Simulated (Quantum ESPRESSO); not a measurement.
# BAs: deformation potentials from strained cells

Aim: how do the band edges of BAs move and split under small strains?

Method: DFT LDA, scalar-relativistic, plane waves, PseudoDojo norm-conserving pseudopotentials, in Quantum ESPRESSO 7.5.

The experiments to compare with:

“Optical properties of cubic boron arsenide” (2019, arxiv:1911.04914) reports for BAs, zinc blende, by spectroscopic ellipsometry (CVT-grown opaque bulk crystals, 300 K): band gap (direct gap from square of absorption coefficient, average of two …) about 4.12 eV [Extrapolated from square of absorption coefficient from ellipsometry; average of two …].

This is a report of a sequence of runs, with most program output left out.

## 1. Set-up

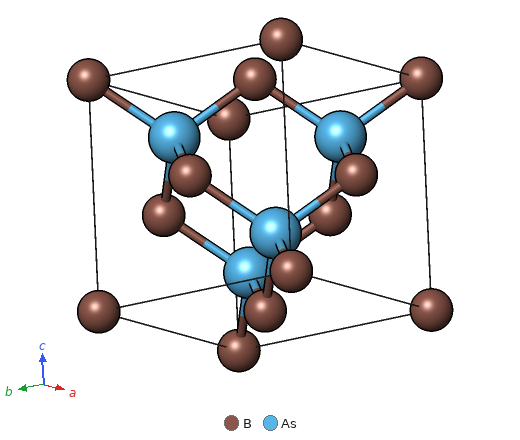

Start, viewed from a free direction; boron brown, arsenic blue. This picture shows the conventional cell, with its axes. Bonds to atoms that aren't drawn are left out. Some periodic images of atoms are drawn too.

Structure file:

```cif
data_structure
_symmetry_space_group_name_H-M 'P 1'
_symmetry_Int_Tables_number 1
_cell_length_a 3.3778
_cell_length_b 3.3778
_cell_length_c 3.3778
_cell_angle_alpha 60.000
_cell_angle_beta 60.000
_cell_angle_gamma 60.000
_cell_volume 27.25
loop_
_atom_site_label
_atom_site_type_symbol
_atom_site_fract_x
_atom_site_fract_y
_atom_site_fract_z
_atom_site_occupancy
B1 B 0.00000 0.00000 0.00000 1
As2 As 0.75000 0.75000 0.75000 1
```

## 2. Ground state

The self-consistent density of the unstrained cell, on which its band runs build.

File scf.in:

```
 &control
    calculation='scf',
    prefix='x',
    outdir='./tmp',
    pseudo_dir='./pseudo',
    tprnfor=.true.,
    tstress=.true.,
 /
 &system
    ibrav=0,
    nat=2,
    ntyp=2,
    ecutwfc=80.0,
    occupations='fixed',
    nbnd=11,
 /
 &electrons
    conv_thr=1.0d-12,
    mixing_beta=0.7,
    electron_maxstep=100,
 /
ATOMIC_SPECIES
 B      10.8100  B.upf
 As     74.9216  As.upf
CELL_PARAMETERS angstrom
     0.000000000    2.388500000    2.388500000
     2.388500000    0.000000000    2.388500000
     2.388500000    2.388500000    0.000000000
ATOMIC_POSITIONS crystal
 B      0.000000000   0.000000000   0.000000000
 As     0.750000000   0.750000000   0.750000000
K_POINTS automatic
 10 10 10 0 0 0
```

On the command line:

```bash
> OMP_NUM_THREADS=1 mpirun -n 8 pw.x -nk 8 -in scf.in > scf.out
```

Run time: 4.4 s. Hardware: 8 MPI ranks of Arm Neoverse V1, shared host; peak memory 0.08 GiB.

This step gave:

```yaml
free_energy: -2964.2742 eV
energy_per_atom: -1482.1371 eV
volume_per_atom: 13.63 Å³
pressure: -4.177 GPa
gap_on_the_ground_state_mesh: 1.140 eV
```

At this level the gap is 1.14 eV on the k-mesh of the self-consistent run, which can miss the band edges.

## 3. Curvature at the band edges

The curvature is taken from levels at small steps around each extremum, in 13 directions and at two step lengths.

File bands.in:

```
 &control
  verbosity = 'high'
    calculation='bands',
    prefix='x',
    outdir='./tmp',
    pseudo_dir='./pseudo',
 /
 &system
  nbnd = 17
    ibrav=0,
    nat=2,
    ntyp=2,
    ecutwfc=80.0,
    occupations='fixed',
 /
 &electrons
  diago_full_acc = .true.
  diago_thr_init = 1.0d-9
    conv_thr=1.0d-12,
    mixing_beta=0.7,
    electron_maxstep=100,
 /
ATOMIC_SPECIES
 B      10.8100  B.upf
 As     74.9216  As.upf
CELL_PARAMETERS angstrom
     0.000000000    2.388500000    2.388500000
     2.388500000    0.000000000    2.388500000
     2.388500000    2.388500000    0.000000000
ATOMIC_POSITIONS crystal
 B      0.000000000   0.000000000   0.000000000
 As     0.750000000   0.750000000   0.750000000
K_POINTS crystal
 106
   0.000000000  0.400200968  0.400200968 1
   0.000000000  0.415406631  0.415406631 1
   0.015205663  0.400200968  0.415406631 1
   0.015205663  0.415406631  0.400200968 1
   0.010752028  0.410952995  0.421705023 1
  -0.010752028  0.410952995  0.400200968 1
   0.010752028  0.421705023  0.410952995 1
  -0.010752028  0.400200968  0.410952995 1
      [... 98 more points cut here ...]
```

On the command line:

```bash
> OMP_NUM_THREADS=1 mpirun -n 8 pw.x -nk 8 -in bands.in > bands.out
```

It took 7.4 s on 8 MPI ranks; peak memory 0.09 GiB.

This step gave:

- gap: 1.140 eV
- least direct gap at the extrema: 3.265 eV

Principal masses from central differences at 0.008 and 0.03 1/Å; none where several bands meet, where no mass tensor could be fitted or where the gap at the point is too small for a parabola; 0.04 and 0.08 1/Å away from Γ, extrapolated to zero step, since the plane-wave count jumps with k. Band extrema:

| band | point | k1 | k2 | k3 | valleys in the zone | degeneracy | E - E_VBM (eV) | direct gap there (eV) | m1 (m_e) | m2 (m_e) | m3 (m_e) | DOS mass of one valley (m_e) | conductivity mass (m_e) | non-parabolicity (1/eV) |
| --- | --- | --- | --- | --- | --- | --- | --- | --- | --- | --- | --- | --- | --- | --- |
| conduction | Γ-X 0.80 | 0 | 0.4002 | 0.4002 | 6 | 1 | 1.14 | 4.984 | 0.214 | 0.214 | 1.12 | 0.372 | 0.293 | - |
| valence | Γ | 0 | 0 | 0 | 1 | 3 | 0 | 3.265 | - | - | - | - | - | - |

The refined gap is 1.140 eV, within a few meV of the value on the ground-state mesh. The valence top is threefold here, which spin–orbit coupling would split.

## 4. Ground state of the strained cell: uniform, +1 %

Uniform scaling of the cell gives the volume potentials and the stiffness against it.

The cell differs from the one that the last finished run ended in (a 3.378 → 3.412 Å, b 3.378 → 3.412 Å, c 3.378 → 3.412 Å).

scf.in: that of step 2 with these lines changed.

```diff
@@ -17,3 +17,3 @@
  &electrons
-    conv_thr=1.0d-12,
+    conv_thr=1.0d-10,
     mixing_beta=0.7,
@@ -25,5 +25,5 @@
 CELL_PARAMETERS angstrom
-     0.000000000    2.388500000    2.388500000
-     2.388500000    0.000000000    2.388500000
-     2.388500000    2.388500000    0.000000000
+     0.000000000    2.412385000    2.412385000
+     2.412385000    0.000000000    2.412385000
+     2.412385000    2.412385000    0.000000000
 ATOMIC_POSITIONS crystal
@@ -32,2 +32,2 @@
 K_POINTS automatic
- 10 10 10 0 0 0
+ 8 8 8 0 0 0
```

On the command line:

```bash
> OMP_NUM_THREADS=1 mpirun -n 8 pw.x -nk 8 -in scf.in > scf.out
```

Run time: 2.9 s. Hardware: 8 MPI ranks; peak memory 0.22 GiB; 23 s of CPU time.

The run ends at a pressure of -7.82 GPa.

## 5. Strained cell: uniform, +1 %

The levels at the band extrema in this cell.

File bands.in:

```
 &control
  verbosity = 'high'
    calculation='bands',
    prefix='x',
    outdir='./tmp',
    pseudo_dir='./pseudo',
 /
 &system
  nbnd = 17
    ibrav=0,
    nat=2,
    ntyp=2,
    ecutwfc=80.0,
    occupations='fixed',
 /
 &electrons
  diago_full_acc = .true.
  diago_thr_init = 1.0d-9
    conv_thr=1.0d-10,
    mixing_beta=0.7,
    electron_maxstep=100,
 /
ATOMIC_SPECIES
 B      10.8100  B.upf
 As     74.9216  As.upf
CELL_PARAMETERS angstrom
     0.000000000    2.412385000    2.412385000
     2.412385000    0.000000000    2.412385000
     2.412385000    2.412385000    0.000000000
ATOMIC_POSITIONS crystal
 B      0.000000000   0.000000000   0.000000000
 As     0.750000000   0.750000000   0.750000000
K_POINTS crystal
 4
   0.000000000  0.400200968  0.400200968 1
   0.400200968  0.000000000  0.400200968 1
   0.400200968  0.400200968  0.000000000 1
   0.000000000  0.000000000  0.000000000 1
```

On the command line:

```bash
> OMP_NUM_THREADS=1 mpirun -n 8 pw.x -nk 8 -in bands.in > bands.out
```

Wall time 1.2 s (8 MPI ranks); peak memory 0.22 GiB.

From the highest filled level of the list; bands 1 to 9 are filled. Levels at the listed points:

| k1 | k2 | k3 | band 7 (eV) | band 8 (eV) | band 9 (eV) | band 10 (eV) | band 11 (eV) | band 12 (eV) |
| --- | --- | --- | --- | --- | --- | --- | --- | --- |
| 0 | 0.4002 | 0.4002 | -7.145 | -3.727 | -3.727 | 1.164 | 2.228 | 10.07 |
| 0.4002 | 0 | 0.4002 | -7.145 | -3.727 | -3.727 | 1.164 | 2.228 | 10.07 |
| 0.4002 | 0.4002 | 0 | -7.145 | -3.727 | -3.727 | 1.164 | 2.228 | 10.07 |
| 0 | 0 | 0 | 0 | 0 | 0 | 3.226 | 3.226 | 3.226 |

## 6. Ground state of the strained cell: uniform, -1 %

The same strain reversed: the difference of the two runs gives the linear term.

The cell differs from the one that the last finished run ended in (a 3.412 → 3.344 Å, b 3.412 → 3.344 Å, c 3.412 → 3.344 Å).

scf.in: that of step 4 with these lines changed.

```diff
@@ -25,5 +25,5 @@
 CELL_PARAMETERS angstrom
-     0.000000000    2.412385000    2.412385000
-     2.412385000    0.000000000    2.412385000
-     2.412385000    2.412385000    0.000000000
+     0.000000000    2.364615000    2.364615000
+     2.364615000    0.000000000    2.364615000
+     2.364615000    2.364615000    0.000000000
 ATOMIC_POSITIONS crystal
```

On the command line:

```bash
> OMP_NUM_THREADS=1 mpirun -n 8 pw.x -nk 8 -in scf.in > scf.out
```

Elapsed: 2.6 s, on 8 MPI ranks; peak memory 0.22 GiB; 20 s of CPU time.

The run ends at a pressure of 0.01 GPa.

## 7. Strained cell: uniform, -1 %

bands.in: that of step 5 with these lines changed.

```diff
@@ -26,5 +26,5 @@
 CELL_PARAMETERS angstrom
-     0.000000000    2.412385000    2.412385000
-     2.412385000    0.000000000    2.412385000
-     2.412385000    2.412385000    0.000000000
+     0.000000000    2.364615000    2.364615000
+     2.364615000    0.000000000    2.364615000
+     2.364615000    2.364615000    0.000000000
 ATOMIC_POSITIONS crystal
```

On the command line:

```bash
> OMP_NUM_THREADS=1 mpirun -n 8 pw.x -nk 8 -in bands.in > bands.out
```

Run time: 1.2 s. Hardware: 8 MPI ranks; peak memory 0.22 GiB.

From the highest filled level of the list; bands 1 to 9 are filled. Levels at the listed points:

| k1 | k2 | k3 | band 7 (eV) | band 8 (eV) | band 9 (eV) | band 10 (eV) | band 11 (eV) | band 12 (eV) |
| --- | --- | --- | --- | --- | --- | --- | --- | --- |
| 0 | 0.4002 | 0.4002 | -7.362 | -3.964 | -3.964 | 1.114 | 2.193 | 10.57 |
| 0.4002 | 0 | 0.4002 | -7.362 | -3.964 | -3.964 | 1.114 | 2.193 | 10.57 |
| 0.4002 | 0.4002 | 0 | -7.362 | -3.964 | -3.964 | 1.114 | 2.193 | 10.57 |
| 0 | 0 | 0 | 0 | 0 | 0 | 3.304 | 3.304 | 3.304 |

## 8. Ground state of the strained cell: along z, +1 %

A stretch along z lowers the symmetry: it can split degenerate edges and shift valleys on the z axis against those on x and y.

The cell differs from the one that the last finished run ended in (a 3.344 → 3.395 Å, b 3.344 → 3.395 Å, c 3.344 → 3.378 Å, γ 60.0 → 59.7°).

scf.in: that of step 6 with these lines changed.

```diff
@@ -25,5 +25,5 @@
 CELL_PARAMETERS angstrom
-     0.000000000    2.364615000    2.364615000
-     2.364615000    0.000000000    2.364615000
-     2.364615000    2.364615000    0.000000000
+     0.000000000    2.388500000    2.412385000
+     2.388500000    0.000000000    2.412385000
+     2.388500000    2.388500000    0.000000000
 ATOMIC_POSITIONS crystal
```

On the command line:

```bash
> OMP_NUM_THREADS=1 mpirun -n 8 pw.x -nk 8 -in scf.in > scf.out
```

Elapsed: 4.8 s, on 8 MPI ranks; peak memory 0.22 GiB.

The run ends at a pressure of -5.45 GPa.

## 9. Strained cell: along z, +1 %

bands.in: that of step 7 with these lines changed.

```diff
@@ -26,5 +26,5 @@
 CELL_PARAMETERS angstrom
-     0.000000000    2.364615000    2.364615000
-     2.364615000    0.000000000    2.364615000
-     2.364615000    2.364615000    0.000000000
+     0.000000000    2.388500000    2.412385000
+     2.388500000    0.000000000    2.412385000
+     2.388500000    2.388500000    0.000000000
 ATOMIC_POSITIONS crystal
```

On the command line:

```bash
> OMP_NUM_THREADS=1 mpirun -n 8 pw.x -nk 8 -in bands.in > bands.out
```

Wall time 1.2 s (8 MPI ranks); peak memory 0.22 GiB.

From the highest filled level of the list; bands 1 to 9 are filled. Levels at the listed points:

| k1 | k2 | k3 | band 7 (eV) | band 8 (eV) | band 9 (eV) | band 10 (eV) | band 11 (eV) | band 12 (eV) |
| --- | --- | --- | --- | --- | --- | --- | --- | --- |
| 0 | 0.4002 | 0.4002 | -7.218 | -3.876 | -3.857 | 1.073 | 2.157 | 10.09 |
| 0.4002 | 0 | 0.4002 | -7.218 | -3.876 | -3.857 | 1.073 | 2.157 | 10.09 |
| 0.4002 | 0.4002 | 0 | -7.311 | -3.777 | -3.777 | 1.202 | 2.244 | 10.2 |
| 0 | 0 | 0 | -0.0968 | 0 | 0 | 3.199 | 3.199 | 3.262 |

## 10. Ground state of the strained cell: along z, -1 %

The opposite sign, so that central differences cancel the even orders.

The cell differs from the one that the last finished run ended in (a 3.395 → 3.361 Å, b 3.395 → 3.361 Å, α 60.2 → 59.8°, β 60.2 → 59.8°, γ 59.7 → 60.3°).

scf.in: that of step 8 with these lines changed.

```diff
@@ -25,4 +25,4 @@
 CELL_PARAMETERS angstrom
-     0.000000000    2.388500000    2.412385000
-     2.388500000    0.000000000    2.412385000
+     0.000000000    2.388500000    2.364615000
+     2.388500000    0.000000000    2.364615000
      2.388500000    2.388500000    0.000000000
```

On the command line:

```bash
> OMP_NUM_THREADS=1 mpirun -n 8 pw.x -nk 8 -in scf.in > scf.out
```

Elapsed: 4.7 s, on 8 MPI ranks; peak memory 0.22 GiB; 37 s of CPU time.

The run ends at a pressure of -2.84 GPa.

## 11. Strained cell: along z, -1 %

bands.in: that of step 9 with these lines changed.

```diff
@@ -26,4 +26,4 @@
 CELL_PARAMETERS angstrom
-     0.000000000    2.388500000    2.412385000
-     2.388500000    0.000000000    2.412385000
+     0.000000000    2.388500000    2.364615000
+     2.388500000    0.000000000    2.364615000
      2.388500000    2.388500000    0.000000000
```

On the command line:

```bash
> OMP_NUM_THREADS=1 mpirun -n 8 pw.x -nk 8 -in bands.in > bands.out
```

It took 1.3 s on 8 MPI ranks; peak memory 0.22 GiB.

From the highest filled level of the list; bands 1 to 9 are filled. Levels at the listed points:

| k1 | k2 | k3 | band 7 (eV) | band 8 (eV) | band 9 (eV) | band 10 (eV) | band 11 (eV) | band 12 (eV) |
| --- | --- | --- | --- | --- | --- | --- | --- | --- |
| 0 | 0.4002 | 0.4002 | -7.385 | -3.926 | -3.907 | 1.111 | 2.172 | 10.22 |
| 0.4002 | 0 | 0.4002 | -7.385 | -3.926 | -3.907 | 1.111 | 2.172 | 10.22 |
| 0.4002 | 0.4002 | 0 | -7.289 | -4.009 | -4.009 | 0.9791 | 2.083 | 10.34 |
| 0 | 0 | 0 | -0.0968 | -0.0968 | 0 | 3.17 | 3.235 | 3.235 |

## 12. Ground state of the strained cell: shear along [111], +1 %

A shear along [111] gives the trigonal potential and C44. The ions follow it, since the sublattices can shift against each other.

The cell differs from the one that the last finished run ended in (a 3.361 → 3.412 Å, b 3.361 → 3.412 Å, c 3.378 → 3.412 Å, α 59.8 → 58.7°, β 59.8 → 58.7°, γ 60.3 → 58.7°).

File relax.in:

```
 &control
    calculation='relax',
    prefix='x',
    outdir='./tmp',
    pseudo_dir='./pseudo',
    tprnfor=.true.,
    tstress=.true.,
    forc_conv_thr=1.5d-04,
    etot_conv_thr=1.0d-06,
    nstep=40,
 /
 &system
    ibrav=0,
    nat=2,
    ntyp=2,
    ecutwfc=80.0,
    occupations='fixed',
    nbnd=11,
 /
 &electrons
    conv_thr=1.0d-10,
    mixing_beta=0.7,
    electron_maxstep=100,
 /
 &ions
 /
ATOMIC_SPECIES
 B      10.8100  B.upf
 As     74.9216  As.upf
CELL_PARAMETERS angstrom
     0.047770000    2.412385000    2.412385000
     2.412385000    0.047770000    2.412385000
     2.412385000    2.412385000    0.047770000
ATOMIC_POSITIONS crystal
 B      0.000000000   0.000000000   0.000000000
 As     0.750000000   0.750000000   0.750000000
K_POINTS automatic
 8 8 8 0 0 0
```

On the command line:

```bash
> OMP_NUM_THREADS=1 mpirun -n 8 pw.x -nk 8 -in relax.in > relax.out
```

Wall time 13 s (8 MPI ranks); peak memory 0.22 GiB.

The relaxation ends 0.6 meV an atom lower, with a largest force of 5.0e-4 eV/Å.

## 13. Strained cell: shear along [111], +1 %

bands.in: that of step 11 with these lines changed.

```diff
@@ -22,3 +22,3 @@
  /
-ATOMIC_SPECIES
+ ATOMIC_SPECIES
  B      10.8100  B.upf
@@ -26,8 +26,8 @@
 CELL_PARAMETERS angstrom
-     0.000000000    2.388500000    2.364615000
-     2.388500000    0.000000000    2.364615000
-     2.388500000    2.388500000    0.000000000
+     0.047770000    2.412385000    2.412385000
+     2.412385000    0.047770000    2.412385000
+     2.412385000    2.412385000    0.047770000
 ATOMIC_POSITIONS crystal
- B      0.000000000   0.000000000   0.000000000
- As     0.750000000   0.750000000   0.750000000
+ B     -0.000756256  -0.000756256  -0.000756256
+ As     0.750756256   0.750756256   0.750756256
 K_POINTS crystal
```

On the command line:

```bash
> OMP_NUM_THREADS=1 mpirun -n 8 pw.x -nk 8 -in bands.in > bands.out
```

Wall time 1.2 s (8 MPI ranks); peak memory 0.22 GiB; 9.1 s of CPU time.

From the highest filled level of the list; bands 1 to 9 are filled. Levels at the listed points:

| k1 | k2 | k3 | band 7 (eV) | band 8 (eV) | band 9 (eV) | band 10 (eV) | band 11 (eV) | band 12 (eV) |
| --- | --- | --- | --- | --- | --- | --- | --- | --- |
| 0 | 0.4002 | 0.4002 | -7.328 | -4.062 | -3.771 | 1.032 | 2.175 | 10.19 |
| 0.4002 | 0 | 0.4002 | -7.328 | -4.062 | -3.771 | 1.032 | 2.175 | 10.19 |
| 0.4002 | 0.4002 | 0 | -7.328 | -4.062 | -3.771 | 1.032 | 2.175 | 10.19 |
| 0 | 0 | 0 | -0.2319 | 0 | 0 | 2.775 | 3.352 | 3.352 |

(Continued in part 2 of 2.)

[Launcher and loader lines and one remark on files are left out of these logs.]

[Logs are printed without paths, hosts, clocks, repeated set-up lines and the standing remarks that a program may print on its own settings, such as how far it seeks lower states.]

[Hosts, paths, dates, database ids (printed as entryN), source tags and the programs' standing remarks are cut or masked in the printed files.]
